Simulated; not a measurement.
Single-point calculation, with input and output: DyIn$_{3}$ (part 1 of 2)

The run: single-point calculation of DyIn$_{3}$ (Pm-3m, 4 atoms in the cell). Method and program: DFT, PBE, PAW with the program's default frozen-core files, fully relativistic files with spin-orbit coupling.

The structure derives from a Materials Project entry. It belongs to a series of runs on one base structure; here: spin-orbit coupling, moments along 001, PAW files. Figures and captions count atoms from 1; the log counts them from 0 in places.

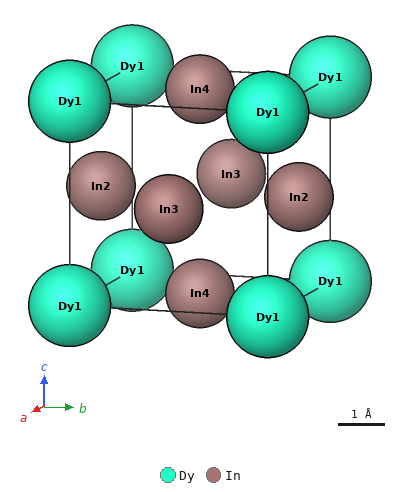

*The structure as given in the input (spheres-only view of the cell of the calculation, seen slightly off an axis; atoms are numbered from 1 in the order of the input). An atom can appear more than once, as a periodic image.*

## Input file
```yaml
crystal:
  lattice:
    - [4.61136772, 0.0, 0.0]
    - [0.0, 4.61136772, 0.0]
    - [0.0, 0.0, 4.61136772]
  atoms:
    - { symbol: Dy, position: [0.0, 0.0, 0.0], spin: 4.6, spin_axis: [0.0, 0.0, 1.0] }
    - { symbol: In, position: [0.5, 0.0, 0.5] }
    - { symbol: In, position: [0.0, 0.5, 0.5] }
    - { symbol: In, position: [0.5, 0.5, 0.0] }
magnetization:
  noncollinear: true
  spin_orbit: true
kpoints:
  mp_grid: { grid: [6, 6, 6] }
scf:
  occupations: { method: fermi_dirac, width: 0.1 }
  convergence: { dr2_threshold: 1.0e-09 }
  max_iter: 120
hamiltonian:
  xc: pbe
  pseudopotentials: { kind: paw_fr }
output:
  eigenvalues: false
  hubbard: { sites: [{ species: Dy, l: f }] }
```

Run as:
```bash
dft run input.yaml --threads 2 --pin off --max-ram 6144MiB --backend cpu --events-out ev --progress --plain --runs-dir out
```

## What the program printed
```
settings of this run that can trade accuracy for cost: output.eigenvalues: false. Do not mix this run's numbers with those of runs without the same settings; the input reference describes each key
Dy: projections on atomic orbitals take those of the free atom [Kr 4d10] 4f10 5s2 5p6 5d0 6s2, of charge +0.00 (hamiltonian.pseudopotentials.projection_atoms); the dataset's partial waves leave at most 3.6e-4 of an orbital's norm unspanned inside its sphere
Engine: dft, x86_64-unknown-linux-gnu
Pseudopotentials: kind: paw_fr
Pseudopotential: Dy, paw_fr, valence charge 20, recommended cutoff 420 eV (normal), Dy.paw#standard-fr
Pseudopotential: In, paw_fr, valence charge 13, recommended cutoff 420 eV (normal), In.paw#standard-fr
Functional definition: PBE
  parameter kappa = 0.804
  parameter beta = 0.06672455060314922
  exchange = pbe_x(kappa = kappa, mu = beta*pi^2/3)
  correlation = pbe_c(beta = beta)
Crystal: 4 atoms, lattice volume = 98.059 Å³
Basis set: ecut = 420 eV, 1935 PW (Γ)
Bands: 72, of which v1, the nominal top of the filled ones, is band 59 counted from 1 (58 counted from 0)
Symmetry: 8 space group operations + 8 with time reversal
Magnetic group: BNS 123.345 (UNI 1005), of the structure as read, at distance tolerance 4.6e-5 Å
k-points: 40 of 216 (time reversal used)
Projection manifold: j_resolved (fully-relativistic pseudo-atomic orbitals)
Non-local potential: Dy, projectors of the file, l = 0: 3, l = 1: 4, l = 2: 4, l = 3: 6
Non-local potential: In, projectors of the file, l = 0: 2, l = 1: 4, l = 2: 4, l = 3: 4
PAW form: soft (Blöchl's): semilocal exchange-correlation on the pseudo side does not see the compensation charge
PAW one-centre angular grid: Dy, 590 points (default); XC on 64 Gauss nodes
PAW one-centre angular grid: In, 590 points (default); XC on 64 Gauss nodes
Initial density: superposition of atomic densities (chi_scale 0.1, normalization cell, long waves kept (reshape's long-wave potential 0.00 eV rms))
Starting moments: Σ|m| = 4.6 μB on 1 of 4 sites
Initial wavefunctions: pseudopotential atomic-orbital guess
Functional: x = pbe(κ = 0.804, μ = 0.2195149727645171), c = pbe(β = 0.06672455060314922)
SCF iter   1: F=—  HF=-27419.338222 eV  |F-HF|=—  |Δ(HF+E_count)|=         —  Δρ=1.77e-1  dr2=3.72e0  dr2_m=7.05e0  ethr=3.10e-3  |M|=4.51e0 ∫|m|=4.67e0 μB  |m|>n=0.0e0 m-floor=0.0e0 τ_xc=0.0e0 mc-row=0.0e0  β_m=0.30  ⟨swp⟩=6.3  Hψ=13088  notcnv=0  defer=3
Mixer restart at iter 1: flushing history
preconditioner: auto → Kerker (q_TF=auto, 2.507 Å⁻¹)  [metal: Δε(μ)=0.002 eV  Ē_g=11.433 eV  σ=0.100 eV  W_gap=0.00  n_scr=26 (ndim 8)  ℏωp=28.3 eV  f_vac=0.000  D(μ)=10.60/eV (n_scr^D=146)]
spin=Noncollinear: Kerker preconditioning applied to the charge; magnetization (m_x, m_y, m_z) channels mix plain (no charge-response kernel on spin).
SCF iter   2: F=—  HF=-27418.287735 eV  |F-HF|=—  |Δ(HF+E_count)|=    1.05e0  Δρ=1.31e-1  dr2=1.81e0  dr2_m=3.89e0  ethr=3.10e-3  |M|=4.50e0 ∫|m|=4.64e0 μB  |m|>n=0.0e0 m-floor=0.0e0 τ_xc=1.0e-3 mc-row=0.0e0  β_m=0.65  ⟨swp⟩=3.0  Hψ=4148  notcnv=0  defer=36
SCF iter   3: F=—  HF=-27418.545311 eV  |F-HF|=—  |Δ(HF+E_count)|=   2.58e-1  Δρ=1.52e-2  dr2=2.38e-1  dr2_m=3.57e-3  ethr=3.07e-3  |M|=4.42e0 ∫|m|=4.55e0 μB  |m|>n=0.0e0 m-floor=0.0e0 τ_xc=8.9e-4 mc-row=0.0e0  β_m=0.54  ⟨swp⟩=3.4  Hψ=6017  notcnv=0  defer=33
SCF iter   4: F=—  HF=-27418.737396 eV  |F-HF|=—  |Δ(HF+E_count)|=   1.92e-1  Δρ=7.01e-3  dr2=4.74e-2  dr2_m=1.95e-3  ethr=4.04e-4  |M|=4.45e0 ∫|m|=4.59e0 μB  |m|>n=0.0e0 m-floor=0.0e0 τ_xc=7.6e-4 mc-row=0.0e0  β_m=0.65  ⟨swp⟩=4.7  Hψ=6776  notcnv=0  defer=23
SCF iter   5: F=—  HF=-27418.595230 eV  |F-HF|=—  |Δ(HF+E_count)|=   1.42e-1  Δρ=5.46e-3  dr2=3.07e-2  dr2_m=3.23e-3  ethr=8.04e-5  |M|=4.47e0 ∫|m|=4.61e0 μB  |m|>n=0.0e0 m-floor=0.0e0 τ_xc=7.0e-4 mc-row=0.0e0  β_m=0.82  ⟨swp⟩=2.7  Hψ=6119  notcnv=0
SCF iter   6: F=—  HF=-27418.402480 eV  |F-HF|=—  |Δ(HF+E_count)|=   1.93e-1  Δρ=3.95e-3  dr2=1.98e-2  dr2_m=1.02e-3  ethr=5.20e-5  |M|=4.53e0 ∫|m|=4.66e0 μB  |m|>n=0.0e0 m-floor=0.0e0 τ_xc=6.2e-4 mc-row=0.0e0  β_m=0.91  ⟨swp⟩=2.2  Hψ=5766  notcnv=0
SCF iter   7: F=—  HF=-27418.292241 eV  |F-HF|=—  |Δ(HF+E_count)|=   1.10e-1  Δρ=4.05e-4  dr2=2.39e-4  dr2_m=2.96e-5  ethr=3.36e-5  |M|=4.55e0 ∫|m|=4.69e0 μB  |m|>n=0.0e0 m-floor=0.0e0 τ_xc=6.3e-4 mc-row=0.0e0  β_m=0.91  ⟨swp⟩=2.9  Hψ=6268  notcnv=0  defer=5
SCF iter   8: F=—  HF=-27418.292669 eV  |F-HF|=—  |Δ(HF+E_count)|=         —  Δρ=9.53e-3  dr2=1.19e-2  dr2_m=2.22e-2  ethr=4.05e-7  |M|=4.56e0 ∫|m|=4.67e0 μB  |m|>n=0.0e0 m-floor=0.0e0 τ_xc=6.3e-4 mc-row=0.0e0  β_m=0.91  ⟨swp⟩=2.5  Hψ=5480  notcnv=0  defer=6
Mixer restart at iter 8: flushing history
SCF iter   9: F=—  HF=-27418.500021 eV  |F-HF|=—  |Δ(HF+E_count)|=   2.07e-1  Δρ=3.93e-3  dr2=1.52e-3  dr2_m=3.90e-3  ethr=4.05e-7  |M|=4.54e0 ∫|m|=4.64e0 μB  |m|>n=0.0e0 m-floor=0.0e0 τ_xc=3.5e-3 mc-row=0.0e0  β_m=0.96  ⟨swp⟩=4.5  Hψ=8806  notcnv=0  defer=5
SCF iter  10: F=—  HF=-27418.511329 eV  |F-HF|=—  |Δ(HF+E_count)|=   1.13e-2  Δρ=2.29e-3  dr2=2.98e-4  dr2_m=1.26e-3  ethr=4.05e-7  |M|=4.52e0 ∫|m|=4.62e0 μB  |m|>n=0.0e0 m-floor=0.0e0 τ_xc=5.4e-3 mc-row=0.0e0  β_m=0.98  ⟨swp⟩=3.0  Hψ=8068  notcnv=0  defer=5
SCF iter  11: F=—  HF=-27418.515499 eV  |F-HF|=—  |Δ(HF+E_count)|=   4.17e-3  Δρ=1.31e-3  dr2=1.52e-3  dr2_m=2.80e-5  ethr=4.05e-7  |M|=4.49e0 ∫|m|=4.60e0 μB  |m|>n=0.0e0 m-floor=0.0e0 τ_xc=6.7e-3 mc-row=0.0e0  β_m=0.75  ⟨swp⟩=2.9  Hψ=5630  notcnv=0  defer=6
SCF iter  12: F=—  HF=-27418.510191 eV  |F-HF|=—  |Δ(HF+E_count)|=   5.31e-3  Δρ=1.89e-4  dr2=3.61e-5  dr2_m=4.17e-6  ethr=4.05e-7  |M|=4.49e0 ∫|m|=4.60e0 μB  |m|>n=0.0e0 m-floor=0.0e0 τ_xc=6.7e-3 mc-row=0.0e0  β_m=0.86  ⟨swp⟩=3.0  Hψ=6195  notcnv=0  defer=6
SCF iter  13: F=—  HF=-27418.510139 eV  |F-HF|=—  |Δ(HF+E_count)|=         —  Δρ=1.02e-3  dr2=9.70e-4  dr2_m=1.78e-4  ethr=6.12e-8  |M|=4.48e0 ∫|m|=4.59e0 μB  |m|>n=0.0e0 m-floor=0.0e0 τ_xc=6.6e-3 mc-row=0.0e0  β_m=0.86  ⟨swp⟩=2.0  Hψ=5421  notcnv=0  defer=6
Mixer restart at iter 13: flushing history
SCF iter  14: F=—  HF=-27418.514676 eV  |F-HF|=—  |Δ(HF+E_count)|=   4.54e-3  Δρ=1.05e-2  dr2=9.32e-2  dr2_m=1.98e-2  ethr=6.12e-8  |M|=4.58e0 ∫|m|=4.68e0 μB  |m|>n=0.0e0 m-floor=0.0e0 τ_xc=6.6e-3 mc-row=0.0e0  β_m=0.46  ⟨swp⟩=3.9  Hψ=7140  notcnv=0  defer=6  recentre
SCF iter  15: F=—  HF=-27418.510094 eV  |F-HF|=—  |Δ(HF+E_count)|=   4.58e-3  Δρ=5.88e-5  dr2=5.59e-6  dr2_m=8.85e-8  ethr=6.12e-8  |M|=4.49e0 ∫|m|=4.60e0 μB  |m|>n=0.0e0 m-floor=0.0e0 τ_xc=6.6e-3 mc-row=0.0e0  β_m=0.54  ⟨swp⟩=3.6  Hψ=6829  notcnv=0  defer=6
SCF iter  16: F=—  HF=-27418.510097 eV  |F-HF|=—  |Δ(HF+E_count)|=   3.55e-6  Δρ=2.80e-4  dr2=5.96e-5  dr2_m=1.77e-5  ethr=9.47e-9  |M|=4.50e0 ∫|m|=4.60e0 μB  |m|>n=0.0e0 m-floor=0.0e0 τ_xc=6.6e-3 mc-row=0.0e0  β_m=0.40  ⟨swp⟩=2.0  Hψ=4794  notcnv=0  defer=6  recentre
SCF iter  17: F=—  HF=-27418.510098 eV  |F-HF|=—  |Δ(HF+E_count)|=   8.50e-7  Δρ=2.68e-4  dr2=5.78e-5  dr2_m=1.49e-5  ethr=9.47e-9  |M|=4.50e0 ∫|m|=4.60e0 μB  |m|>n=0.0e0 m-floor=0.0e0 τ_xc=6.6e-3 mc-row=0.0e0  β_m=0.49  ⟨swp⟩=1.0  Hψ=2874  notcnv=0  defer=6
SCF iter  18: F=—  HF=-27418.510096 eV  |F-HF|=—  |Δ(HF+E_count)|=   2.66e-6  Δρ=1.76e-5  dr2=2.67e-7  dr2_m=3.73e-8  ethr=9.47e-9  |M|=4.49e0 ∫|m|=4.60e0 μB  |m|>n=0.0e0 m-floor=0.0e0 τ_xc=6.6e-3 mc-row=0.0e0  β_m=0.77  ⟨swp⟩=2.0  Hψ=5275  notcnv=0  defer=6
SCF iter  19: F=—  HF=-27418.510096 eV  |F-HF|=—  |Δ(HF+E_count)|=   2.44e-8  Δρ=1.76e-5  dr2=2.62e-7  dr2_m=5.07e-8  ethr=4.53e-10  |M|=4.49e0 ∫|m|=4.60e0 μB  |m|>n=0.0e0 m-floor=0.0e0 τ_xc=6.6e-3 mc-row=0.0e0  β_m=0.88  ⟨swp⟩=1.0  Hψ=2875  notcnv=0  defer=6
SCF iter  20: F=—  HF=-27418.510096 eV  |F-HF|=—  |Δ(HF+E_count)|=   3.93e-9  Δρ=1.38e-6  dr2=7.47e-10  dr2_m=4.66e-10  ethr=1.69e-12  |M|=4.49e0 ∫|m|=4.60e0 μB  |m|>n=0.0e0 m-floor=0.0e0 τ_xc=6.6e-3 mc-row=0.0e0  β_m=0.93  ⟨swp⟩=3.2  Hψ=10515  notcnv=0
SCF iter  21: F=—  HF=-27418.510096 eV  |F-HF|=—  |Δ(HF+E_count)|=  5.68e-10  Δρ=2.16e-6  dr2=4.24e-9  dr2_m=9.56e-10  ethr=1.27e-12  |M|=4.49e0 ∫|m|=4.60e0 μB  |m|>n=0.0e0 m-floor=0.0e0 τ_xc=6.6e-3 mc-row=0.0e0  β_m=0.97  ⟨swp⟩=3.0  Hψ=5628  notcnv=0  recentre
SCF iter  22: F=-27418.510096 eV  HF=-27418.510096 eV  |F-HF|=3.27e-11  |Δ(HF+E_count)|=  1.38e-10  Δρ=2.38e-7  dr2=4.75e-11  dr2_m=1.15e-11  ethr=1.27e-12  |M|=4.49e0 ∫|m|=4.60e0 μB  |m|>n=0.0e0 m-floor=0.0e0 τ_xc=6.6e-3 mc-row=0.0e0  ⟨swp⟩=1.9  Hψ=7456  notcnv=0
SCF 1 converged in 22 iterations: F = -27418.510096 eV  dr2 = 4.75e-11
  greatest PAW one-centre occupation: 0.994 electrons in one spin orbital (limit 2), on the Dy atom at site 0 (counted from 0), in its partial waves of l = 0
Symmetry: 4 space group operations + 4 with time reversal
k-points: 64 of 216 (time reversal used)
Projection manifold: j_resolved (fully-relativistic pseudo-atomic orbitals)
```

The run behind this (4 atoms in its input) needed 6 min of wall time on 2 threads of Intel Xeon Platinum 8259CL (Skylake/Cascade Lake), with a peak memory of 1.2 GiB. The host was shared with other jobs. The program was a development build.
